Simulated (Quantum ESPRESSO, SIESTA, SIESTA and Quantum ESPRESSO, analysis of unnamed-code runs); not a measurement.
## Ga_Al in AlN (P6_3mc): how far do the levels depend on the basis, the k-points and the program? (SIESTA and Quantum ESPRESSO)

Question: at which Fermi levels does Ga_Al in AlN (P6_3mc) change its charge, and how much of the answer depends on the basis, the k-points and the program? The model is a cell of 72 host atoms with 1 Al taken out and 1 Ga put in.

Main program and level: SIESTA and Quantum ESPRESSO; SIESTA numerical-orbital DFT, PBEsol, DZP basis, PseudoDojo 0.4.1 potentials converted to PSML; charged supercells in a uniform background, point-charge correction with alignment at far sites.

## 1. The structure

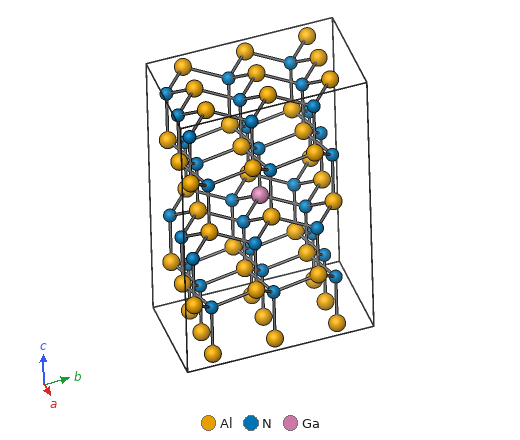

The starting structure, seen slightly off an axis (aluminium orange, nitrogen blue, gallium pink). Some periodic images of atoms are drawn too.

The cell holds 72 atoms: 35 Al, 36 N and 1 Ga. Its edges and angles: a = 9.367 Å, b = 9.367 Å, c = 10.011 Å, α = 90.0°, β = 90.0°, γ = 120.0°. It derives from AlN (space group P6_3mc). Nearest the centre at fractional (0.444, 0.556, 0.500): Ga34 at 0.00 Å, N11 at 1.90 Å, N43 at 1.90 Å, N35 at 1.90 Å, N40 at 1.91 Å, Al33 at 3.08 Å, Al37 at 3.08 Å, Al9 at 3.08 Å.

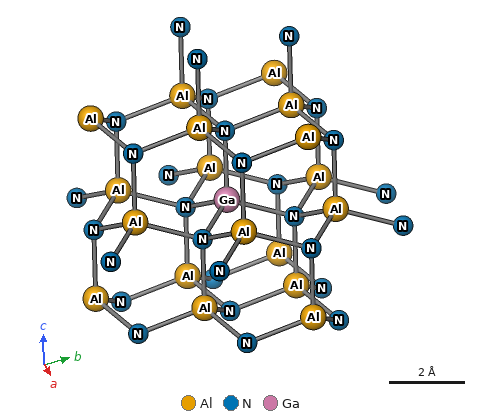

The atoms within 5 Å of the centre.

As a file:

```xyz
72
Lattice="9.3671 0.0000 0.0000 -4.6835 8.1121 0.0000 0.0000 0.0000 10.0108" Properties=species:S:1:pos:R:3 pbc="T T T"
Al    1.5612    0.9013    2.4990
Al    0.0000    1.8027    5.0017
N     1.5612    0.9013    4.4083
N     0.0000    1.8027    1.9056
Al    1.5612    0.9013    7.5044
Al    0.0000    1.8027   10.0071
N     1.5612    0.9013    9.4138
N     0.0000    1.8027    6.9110
Al    0.0000    3.6054    2.4990
Al   -1.5612    4.5067    5.0017
N     0.0000    3.6054    4.4083
N    -1.5612    4.5067    1.9056
Al    0.0000    3.6054    7.5044
Al   -1.5612    4.5067   10.0071
N     0.0000    3.6054    9.4138
N    -1.5612    4.5067    6.9110
Al   -1.5612    6.3094    2.4990
Al   -3.1224    7.2108    5.0017
N    -1.5612    6.3094    4.4083
N    -3.1224    7.2108    1.9056
Al   -1.5612    6.3094    7.5044
Al   -3.1224    7.2108   10.0071
N    -1.5612    6.3094    9.4138
N    -3.1224    7.2108    6.9110
Al    4.6835    0.9013    2.4990
Al    3.1224    1.8027    5.0017
N     4.6835    0.9013    4.4083
N     3.1223    1.8027    1.9056
Al    4.6835    0.9013    7.5044
Al    3.1224    1.8027   10.0071
N     4.6835    0.9013    9.4138
N     3.1223    1.8027    6.9110
Al    3.1223    3.6054    2.4990
Ga    1.5612    4.5067    5.0017
N     3.1223    3.6054    4.4083
N     1.5612    4.5067    1.9056
Al    3.1223    3.6054    7.5044
Al    1.5612    4.5067   10.0071
N     3.1223    3.6054    9.4138
N     1.5612    4.5067    6.9110
Al    1.5612    6.3094    2.4990
Al    0.0000    7.2107    5.0017
N     1.5612    6.3094    4.4083
N     0.0000    7.2108    1.9056
Al    1.5612    6.3094    7.5044
Al    0.0000    7.2107   10.0071
N     1.5612    6.3094    9.4138
N     0.0000    7.2108    6.9110
Al    7.8059    0.9013    2.4990
Al    6.2447    1.8027    5.0017
N     7.8059    0.9013    4.4083
N     6.2447    1.8027    1.9056
Al    7.8059    0.9013    7.5044
Al    6.2447    1.8027   10.0071
N     7.8059    0.9013    9.4138
N     6.2447    1.8027    6.9110
Al    6.2447    3.6054    2.4990
Al    4.6835    4.5067    5.0017
N     6.2447    3.6054    4.4083
N     4.6835    4.5067    1.9056
Al    6.2447    3.6054    7.5044
Al    4.6835    4.5067   10.0071
N     6.2447    3.6054    9.4138
N     4.6835    4.5067    6.9110
Al    4.6835    6.3094    2.4990
Al    3.1223    7.2107    5.0017
N     4.6835    6.3094    4.4083
N     3.1223    7.2107    1.9056
Al    4.6835    6.3094    7.5044
Al    3.1223    7.2107   10.0071
N     4.6835    6.3094    9.4138
N     3.1223    7.2107    6.9110
```

The host's dielectric constants go in as inputs: (4.46, 4.46, 4.69) for the electrons alone, (8.01, 8.01, 9.50) with the ions, from a response run on this crystal (DFPT, PBEsol, Quantum ESPRESSO) at that run's own cell.

The cell's shortest repeat is 9.4 Å.

The primitive cell was relaxed at this level beforehand, to 42.26 Å³.

The defect-free supercell was relaxed beforehand, from displaced atoms: they ended at most 0.01 Å from the sites they started about, so the symmetric structure holds.

## 2. Band edges

Levels are counted from the valence top, which comes from the unit cell, dense mesh; the energy of the host comes from the defect-free supercell at the defects' own k-points, so that the host's part of the sampling error cancels.

File host.fdf:

```
SystemName                      AlN
SystemLabel                     host
NumberOfSpecies                 2
NumberOfAtoms                   4
%block ChemicalSpeciesLabel
  1   13 Al
  2    7 N
%endblock ChemicalSpeciesLabel
LatticeConstant                 1.0 Ang
%block LatticeVectors
     3.122353000    -0.000006000     0.000000000
    -1.561181000     2.704034000     0.000000000
     0.000000000     0.000000000     5.005415000
%endblock LatticeVectors
AtomicCoordinatesFormat         Fractional
%block AtomicCoordinatesAndAtomicSpecies
     0.666665682     0.333334566     0.499261899  1
     0.333334318     0.666665434     0.999261799  1
     0.666667319     0.333332717     0.880714386  2
     0.333332681     0.666667283     0.380714486  2
%endblock AtomicCoordinatesAndAtomicSpecies
%block kgrid.MonkhorstPack
   12   0   0  0.00
    0  12   0  0.00
    0   0   6  0.00
%endblock kgrid.MonkhorstPack
XC.Functional                   GGA
XC.Authors                      PBEsol
PAO.BasisSize                   DZP
PAO.EnergyShift                 0.005 Ry
Mesh.Cutoff                     300 Ry
OccupationFunction              FD
ElectronicTemperature           0.01 eV
MaxSCFIterations                150
SCF.MustConverge                true
SCF.Mixer.Method                Pulay
SCF.Mixer.Weight                0.2
SCF.Mixer.History               10
SCF.DM.Tolerance                1.0e-4
SCF.H.Tolerance                 1.0e-3 eV
WriteForces                     true
Charge.Mulliken                 end
```

The run is started by

```bash
OMP_NUM_THREADS=1 siesta host.fdf > host.out
```

The log of the run:

```text
Version         : 5.4.2

                           ***********************
                           *  WELCOME TO SIESTA  *
                           ***********************

[...]
reinit: Reading from file host.fdf

reinit: -----------------------------------------------------------------------
reinit: System Name: AlN
reinit: -----------------------------------------------------------------------
reinit: System Label: host
reinit: -----------------------------------------------------------------------

initatom: Reading input for the pseudopotentials and atomic orbitals ----------
Species number:   1 Atomic number:   13 Label: Al
Species number:   2 Atomic number:    7 Label: N

[... pseudopotential checks and orbital generation ...]

prinput: Basis input

PAO.BasisType split

%block ChemicalSpeciesLabel
    1   13 Al                      # Species index, atomic number, species label
    2    7 N                       # Species index, atomic number, species label
%endblock ChemicalSpeciesLabel

%block PAO.Basis                 # Define Basis set
# WARNING: This information might be incomplete!
[...]
(Free)E + p*V (eV/cell)     -693.9155
Target enthalpy (eV/cell)     -693.9241
[...]
siesta: Final energy (eV):
siesta:  Band Struct. =    -214.954279
siesta:       Kinetic =     440.615373
siesta:       Hartree =     152.955617
siesta:         Exch. =    -206.292368
siesta:         Corr. =     -22.097524
siesta:   Exch.-corr. =    -228.389891
siesta:  Ion-electron =    -712.026078
siesta:       Ion-ion =    -347.079087
siesta:         Total =    -693.924066
siesta:         Fermi =      -6.458075
[...]
siesta: Stress tensor (static) (eV/Ang**3):
siesta:    -0.000547    0.000008   -0.000000
siesta:     0.000008   -0.000538    0.000000
siesta:    -0.000000    0.000000    0.000479
[...]
siesta: Cell volume =         42.260415 Ang**3
[...]
siesta: Pressure (static):
siesta:                Solid            Molecule  Units
siesta:           0.00000220          0.00000216  Ry/Bohr**3
siesta:           0.00020212          0.00019799  eV/Ang**3
siesta:           0.32383567          0.31722074  kBar
[...]
mulliken: Qtot =       16.000

Mulliken Atomic Populations:
Atom #   charge [q] valence [e]  Species
     1     0.213178    2.786822  Al
     2     0.213179    2.786821  Al
     3    -0.213178    5.213178  N
     4    -0.213178    5.213178  N
 Total    -0.000000

Job completed
```

Run time: 50 s. Hardware: 1 MPI rank of Arm Neoverse V2, shared host; peak memory 0.25 GiB.

The gap at this level is 4.15 eV.

Test of the sampling: at one point at (¼, ¼, ¼) the host's energy lies 16 meV an atom below its value on the primitive cell's dense mesh, close enough for the relaxations, while formation energies at this sampling may be off by a tenth of an eV or more.

(Part 1 of 4 ends here.)

[Logs are printed without paths, hosts, clocks, repeated set-up lines and the standing remarks that a program may print on its own settings, such as how far it seeks lower states.]

[Hosts, paths, dates, database ids (printed as entryN), source tags and the programs' standing remarks are cut or masked in the printed files.]

[For some hosts the program warned that the k-mesh of the response run may be too coarse for force constants and the static dielectric constant; such warnings are not shown here.]

[Charge tables in the logs are Mulliken or Hirshfeld populations, whose sizes and signs can differ; where basis functions stand at a vacancy, SIESTA counts their charge against the missing atom's valence.]

[In relaxation paths of CP2K, step 0 can be the structure after the first move, since the trajectory file begins there, and the last row can be the final structure solved once more.]

[This study's Quantum ESPRESSO runs used version 7.5.]
